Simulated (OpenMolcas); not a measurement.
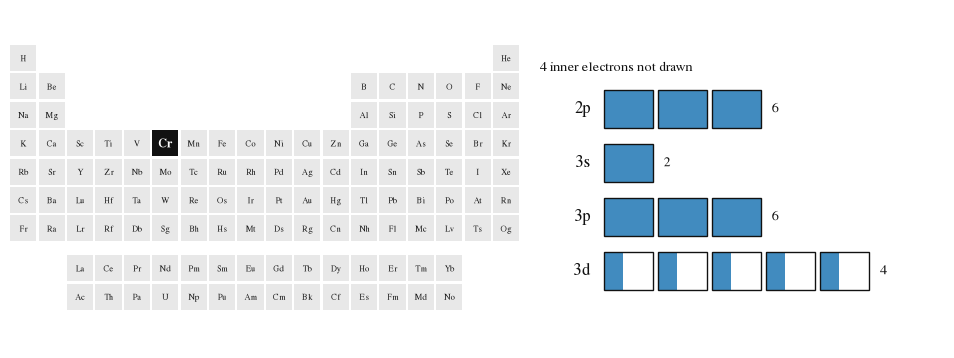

Left, the place of chromium in the periodic table; right, the outer shells of the leading configuration of the lowest level: a box for each of the 2l + 1 orbitals, shaded by the share of the shell that is filled, with the electron count at the right.

**Multiconfigurational calculation for Cr²⁺ (part 1 of 2)**

Cr²⁺, among 6 point charges of −2 e at 1.82 Å, tetragonal octahedron (D4h), axial distortion 1.13, whose field is part of the energies. Computed at this level: state-averaged CASSCF, active space 4 electrons in the shell 3d, basis ANO-RCC-VDZP, DKH2 scalar Hamiltonian, spin-orbit coupling by RASSI with atomic mean-field integrals (OpenMolcas).

### Input file
```
&GATEWAY
Coord
1

Cr 0.0 0.0 0.0
Basis=ANO-RCC-VDZP
Group=XYZ
NoMove
AngMom=0.0 0.0 0.0
AMFI
XField
3 Angstrom 0
1.820000 0.000000 0.000000 -2.000000
0.000000 1.820000 0.000000 -2.000000
0.000000 0.000000 2.056600 -2.000000
&SEWARD
&RASSCF
FileOrb=start.orb
Symmetry=1
Spin=5
nActEl=4 0 0
Inactive=3 6
Ras2=5 0
CIRoot=5 5 1
SDav=5
CIMx=300
Iter=120 100
PrWF=0.3
OrbListing=Nothing
MaxOrb=0
SupSym
1
10 4 5 6 7 8 11 12 13 14 15
0
>>> COPY $Project.JobIph JOB001
&RASSCF
FileOrb=start.orb
Symmetry=1
Spin=3
nActEl=4 0 0
Inactive=3 6
Ras2=5 0
CIRoot=45 45 1
SDav=45
CIMx=300
Iter=120 100
PrWF=0.3
OrbListing=Nothing
MaxOrb=0
SupSym
1
10 4 5 6 7 8 11 12 13 14 15
0
>>> COPY $Project.JobIph JOB002
&RASSCF
FileOrb=start.orb
Symmetry=1
Spin=1
nActEl=4 0 0
Inactive=3 6
Ras2=5 0
CIRoot=50 50 1
SDav=50
CIMx=300
Iter=120 100
PrWF=0.3
OrbListing=Nothing
MaxOrb=0
SupSym
1
10 4 5 6 7 8 11 12 13 14 15
0
>>> COPY $Project.JobIph JOB003
&RASSI
NrOfJobIphs=3 5 45 50
1 2 3 4 5
1 2 3 4 5 6 7 8 9 10 11 12 13 14 15 16 17 18 19 20 21 22 23 24 25 26 27
28 29 30 31 32 33 34 35 36 37 38 39 40 41 42 43 44 45
1 2 3 4 5 6 7 8 9 10 11 12 13 14 15 16 17 18 19 20 21 22 23 24 25 26 27
28 29 30 31 32 33 34 35 36 37 38 39 40 41 42 43 44 45 46 47 48 49 50
IphNames
JOB001
JOB002
JOB003
EJob
SpinOrbit
DIPRint=1.0
SOCoupling=1000.0
Subsets=2
Property=9
'ANGMOM' 1 'ANGMOM' 2 'ANGMOM' 3 'MLTPL  1' 1 'MLTPL  1' 2 'MLTPL  1' 3
'AMFI' 1 'AMFI' 2 'AMFI' 3
SOProperty=3
'ANGMOM' 1 'ANGMOM' 2 'ANGMOM' 3
```

The file start.orb holds starting orbitals from an earlier step. A driver script formed the levels outside the program, from RASSI's spin-orbit matrix and the active-space energies, averaged over the components of each term or state.

Hardware: 1 CPU thread, shared host.

Run as:
```bash
OMP_NUM_THREADS=1 MOLCAS_MEM=1689 MOLCAS_PROJECT=a pymolcas a.inp > a.log  # once for each step of the input, in one work folder
```

### Log (extracts)
```
--- SEWARD ---
Basis set label: CR.ANO-RCC...5S4P2D1F.

      Electronic valence basis set:
      ------------------
      Associated Effective Charge  24.000000 au
      Associated Actual Charge     24.000000 au
      Nuclear Model: Point charge

      Shell  nPrim  nBasis  Cartesian Spherical Contaminant
         s      21       5        X
         p      15       4        X
         d      10       2                 X
         f       6       1                 X
                  Relativistic Douglas-Kroll-Hess integrals:
                    - DKH order of Hamiltonian: 2
                    - DKH order of Properties : 0
                  Atomic mean-field integrals
--- RASSCF ---
Wave function specifications:
      -----------------------------

      Number of closed shell electrons          18
      Number of electrons in active shells       4
      Max number of holes in RAS1 space          0
      Max nr of electrons in RAS3 space          0
      Number of inactive orbitals                9
      Number of active orbitals                  5
      Number of secondary orbitals              20
      Spin quantum number                      2.0
      State symmetry                             1
Orbital specifications:
      -----------------------

      Symmetry species                           1   2
                                                ag  au
      Frozen orbitals                            0   0
      Inactive orbitals                          3   6
      Active orbitals                            5   0
      RAS1 orbitals                              0   0
      RAS2 orbitals                              5   0
      RAS3 orbitals                              0   0
      Secondary orbitals                         7  13
      Deleted orbitals                           0   0
      Number of basis functions                 15  19
      Number of CSFs                             5
      Number of root(s) required                 5
      Iter CI   SX   CI       RASSCF       Energy    max ROT     max BLB   max BLB  Level Ln srch  Step   QN
          iter iter root      energy       change     param      element    value   shift minimum  type update
 Nr of preliminary CI iterations:   1
      Total energies have been shifted. Add                -1000.00 au
        1   1    7    0   -55.53239281    0.00E+00  -1.73E-01*   8  15 1  1.81E-01*  0.00   0.00    SX    NO
        2   1    7    0   -55.57168460   -3.93E-02*  1.01E-01*   6  12 2  1.74E-01*  0.00   0.00    SX    NO
        3   1    7    0   -55.57845862   -6.77E-03* -7.56E-02    5  11 2 -1.28E-01*  0.00   0.00    SX    NO
        4   1    7    0   -55.58565760   -7.20E-03*  6.23E-02    6  12 2  1.07E-01*  0.00   0.00    SX    NO
        5   1    7    0   -55.58819371   -2.54E-03* -2.57E-02    4  10 2 -8.74E-02*  0.00   0.54    LS   YES
        6   1    6    0   -55.59626737   -8.07E-03* -4.17E-03    5  11 2 -6.89E-03*  0.00   1.13    QN   YES
        7   1    5    0   -55.59637640   -1.09E-04*  6.49E-05    6  12 2  7.95E-04*  0.00   0.97    QN   YES
        8   1    4    0   -55.59637673   -3.34E-07* -2.94E-05    3  10 1  1.04E-04*  0.00   1.14    QN   YES
        9   1    3    0   -55.59637674   -8.85E-09  -2.78E-06    4  11 1  2.52E-06   0.00   1.03    QN   YES
      Convergence after  9 iterations
       10   1    3    0   -55.59637674   -2.52E-11  -2.78E-06    5  11 2 -4.14E-07   0.00   1.03    QN   YES
      Natural orbitals and occupation numbers for root  1
      sym 1:   1.000000   0.000000   1.000000   1.000000   1.000000
      Natural orbitals and occupation numbers for root  2
      sym 1:   0.000000   1.000000   1.000000   1.000000   1.000000
      Natural orbitals and occupation numbers for root  3
      sym 1:  -0.000000   1.000000   1.000000   1.000000   1.000000
::    RASSCF root number  1 Total energy:  -1055.63826891
::    RASSCF root number  2 Total energy:  -1055.60673080
::    RASSCF root number  3 Total energy:  -1055.59083042
::    RASSCF root number  4 Total energy:  -1055.57302679
::    RASSCF root number  5 Total energy:  -1055.57302679
--- RASSCF ---
Wave function specifications:
      -----------------------------

      Number of closed shell electrons          18
      Number of electrons in active shells       4
      Max number of holes in RAS1 space          0
      Max nr of electrons in RAS3 space          0
      Number of inactive orbitals                9
      Number of active orbitals                  5
      Number of secondary orbitals              20
      Spin quantum number                      1.0
      State symmetry                             1
Orbital specifications:
      -----------------------

      Symmetry species                           1   2
                                                ag  au
      Frozen orbitals                            0   0
      Inactive orbitals                          3   6
      Active orbitals                            5   0
      RAS1 orbitals                              0   0
      RAS2 orbitals                              5   0
      RAS3 orbitals                              0   0
      Secondary orbitals                         7  13
      Deleted orbitals                           0   0
      Number of basis functions                 15  19
      Number of CSFs                            45
      Number of root(s) required                45
      Iter CI   SX   CI       RASSCF       Energy    max ROT     max BLB   max BLB  Level Ln srch  Step   QN
          iter iter root      energy       change     param      element    value   shift minimum  type update
 Nr of preliminary CI iterations:   1
      Total energies have been shifted. Add                -1000.00 au
        1   1    4    0   -55.46238200    0.00E+00   2.04E-02    7  14 1 -1.55E-02*  0.00   0.00    SX    NO
        2   1    6    0   -55.46318676   -8.05E-04* -1.38E-02    5  11 2 -2.68E-02*  0.00   0.00    SX    NO
        3   1    6    0   -55.46334523   -1.58E-04*  1.29E-02    5  11 2  1.92E-02*  0.00   0.00    SX    NO
        4   1    6    0   -55.46343974   -9.45E-05*  1.11E-02    5  11 2 -1.74E-02*  0.00   0.00    SX    NO
        5   1    6    0   -55.46351971   -8.00E-05*  5.02E-03    5  11 2  1.51E-02*  0.00   0.54    LS   YES
        6   1    5    0   -55.46375681   -2.37E-04*  1.08E-04    5  11 2  3.19E-04*  0.00   1.02    QN   YES
        7   1    3    0   -55.46375692   -1.07E-07* -1.70E-06    3  10 1 -5.67E-06   0.00   1.01    QN   YES
        8   1    3    0   -55.46375692   -4.21E-11  -2.49E-07    3  10 1 -1.34E-06   0.00   1.17    QN   YES
      Convergence after  8 iterations
        9   1    3    0   -55.46375692   -1.36E-12  -2.49E-07    4  12 2 -4.79E-08   0.00   1.17    QN   YES
      Natural orbitals and occupation numbers for root  1
      sym 1:   1.897558   0.076454   0.026207   1.018274   0.981507
      Natural orbitals and occupation numbers for root  2
      sym 1:   1.018274   0.026207   0.076454   1.897558   0.981507
      Natural orbitals and occupation numbers for root  3
      sym 1:   1.746556   0.009542   0.244221   0.999840   0.999840
::    RASSCF root number  1 Total energy:  -1055.57371995
::    RASSCF root number  2 Total energy:  -1055.57371995
::    RASSCF root number  3 Total energy:  -1055.56057798
::    RASSCF root number  4 Total energy:  -1055.54591556
::    RASSCF root number  5 Total energy:  -1055.54140721
::    RASSCF root number  6 Total energy:  -1055.53701718
::    RASSCF root number  7 Total energy:  -1055.53459836
::    RASSCF root number  8 Total energy:  -1055.53459836
::    RASSCF root number  9 Total energy:  -1055.52975899
::    RASSCF root number 10 Total energy:  -1055.52975899
::    RASSCF root number 11 Total energy:  -1055.52526041
::    RASSCF root number 12 Total energy:  -1055.52385491
::    RASSCF root number 13 Total energy:  -1055.51110171
::    RASSCF root number 14 Total energy:  -1055.50277944
::    RASSCF root number 15 Total energy:  -1055.50073170
::    RASSCF root number 16 Total energy:  -1055.49849755
::    RASSCF root number 17 Total energy:  -1055.49638244
::    RASSCF root number 18 Total energy:  -1055.49638244
::    RASSCF root number 19 Total energy:  -1055.49208254
::    RASSCF root number 20 Total energy:  -1055.49154064
::    RASSCF root number 21 Total energy:  -1055.49154064
::    RASSCF root number 22 Total energy:  -1055.47932360
::    RASSCF root number 23 Total energy:  -1055.47932360
::    RASSCF root number 24 Total energy:  -1055.46841654
::    RASSCF root number 25 Total energy:  -1055.46761922
::    RASSCF root number 26 Total energy:  -1055.46166700
::    RASSCF root number 27 Total energy:  -1055.46064957
::    RASSCF root number 28 Total energy:  -1055.46064957
::    RASSCF root number 29 Total energy:  -1055.45203687
::    RASSCF root number 30 Total energy:  -1055.45151006
--- RASSCF ---
Wave function specifications:
      -----------------------------

      Number of closed shell electrons          18
      Number of electrons in active shells       4
      Max number of holes in RAS1 space          0
      Max nr of electrons in RAS3 space          0
      Number of inactive orbitals                9
      Number of active orbitals                  5
      Number of secondary orbitals              20
      Spin quantum number                      0.0
      State symmetry                             1
Orbital specifications:
      -----------------------

      Symmetry species                           1   2
                                                ag  au
      Frozen orbitals                            0   0
      Inactive orbitals                          3   6
      Active orbitals                            5   0
      RAS1 orbitals                              0   0
      RAS2 orbitals                              5   0
      RAS3 orbitals                              0   0
      Secondary orbitals                         7  13
      Deleted orbitals                           0   0
      Number of basis functions                 15  19
      Number of CSFs                            50
      Number of root(s) required                50
      Iter CI   SX   CI       RASSCF       Energy    max ROT     max BLB   max BLB  Level Ln srch  Step   QN
          iter iter root      energy       change     param      element    value   shift minimum  type update
 Nr of preliminary CI iterations:   1
      Total energies have been shifted. Add                -1000.00 au
        1   1    3    0   -55.39812438    0.00E+00   9.83E-03    5  15 1 -9.34E-03*  0.00   0.00    SX    NO
        2   1    6    0   -55.39831707   -1.93E-04* -5.34E-03    4  12 2 -1.32E-02*  0.00   0.00    SX    NO
        3   1    6    0   -55.39835218   -3.51E-05*  5.04E-03    6  10 2  9.55E-03*  0.00   0.00    SX    NO
        4   1    6    0   -55.39837472   -2.25E-05*  4.37E-03    5  11 2 -8.76E-03*  0.00   0.00    SX    NO
        5   1    6    0   -55.39839317   -1.84E-05*  2.02E-03    6  10 2  7.66E-03*  0.00   0.53    LS   YES
        6   1    4    0   -55.39845534   -6.22E-05*  2.64E-05    6  10 2  6.78E-05   0.00   1.01    QN   YES
        7   1    3    0   -55.39845534   -8.16E-09  -1.24E-06    3  10 1 -5.49E-06   0.00   1.02    QN   YES
      Convergence after  7 iterations
        8   1    3    0   -55.39845534   -2.64E-11  -1.24E-06    3  10 1 -1.06E-06   0.00   1.02    QN   YES
      Natural orbitals and occupation numbers for root  1
      sym 1:   1.691250   1.691250   0.077896   0.114548   0.425056
      Natural orbitals and occupation numbers for root  2
      sym 1:   1.815073   1.054165   0.127234   0.063164   0.940363
      Natural orbitals and occupation numbers for root  3
      sym 1:   1.815073   1.054165   0.127234   0.063164   0.940363
::    RASSCF root number  1 Total energy:  -1055.53091970
::    RASSCF root number  2 Total energy:  -1055.53015566
::    RASSCF root number  3 Total energy:  -1055.53015566
::    RASSCF root number  4 Total energy:  -1055.51734214
::    RASSCF root number  5 Total energy:  -1055.51593167
::    RASSCF root number  6 Total energy:  -1055.50339828
::    RASSCF root number  7 Total energy:  -1055.49733988
::    RASSCF root number  8 Total energy:  -1055.49733988
::    RASSCF root number  9 Total energy:  -1055.49139379
::    RASSCF root number 10 Total energy:  -1055.48859633
::    RASSCF root number 11 Total energy:  -1055.48258758
::    RASSCF root number 12 Total energy:  -1055.48258758
::    RASSCF root number 13 Total energy:  -1055.48232524
::    RASSCF root number 14 Total energy:  -1055.46434203
::    RASSCF root number 15 Total energy:  -1055.46205807
::    RASSCF root number 16 Total energy:  -1055.45348593
::    RASSCF root number 17 Total energy:  -1055.45258984
::    RASSCF root number 18 Total energy:  -1055.44616413
::    RASSCF root number 19 Total energy:  -1055.44616413
::    RASSCF root number 20 Total energy:  -1055.43486253
::    RASSCF root number 21 Total energy:  -1055.42620135
::    RASSCF root number 22 Total energy:  -1055.42599710
::    RASSCF root number 23 Total energy:  -1055.42599710
::    RASSCF root number 24 Total energy:  -1055.42501126
::    RASSCF root number 25 Total energy:  -1055.42056271
::    RASSCF root number 26 Total energy:  -1055.41367476
::    RASSCF root number 27 Total energy:  -1055.41367476
::    RASSCF root number 28 Total energy:  -1055.40415662
::    RASSCF root number 29 Total energy:  -1055.40117083
::    RASSCF root number 30 Total energy:  -1055.40117083
```

(Continued in part 2.) Outcome of the run: converged.

Cost: the OpenMolcas run behind this needed 21 s (wall time) on one thread (processor not recorded).
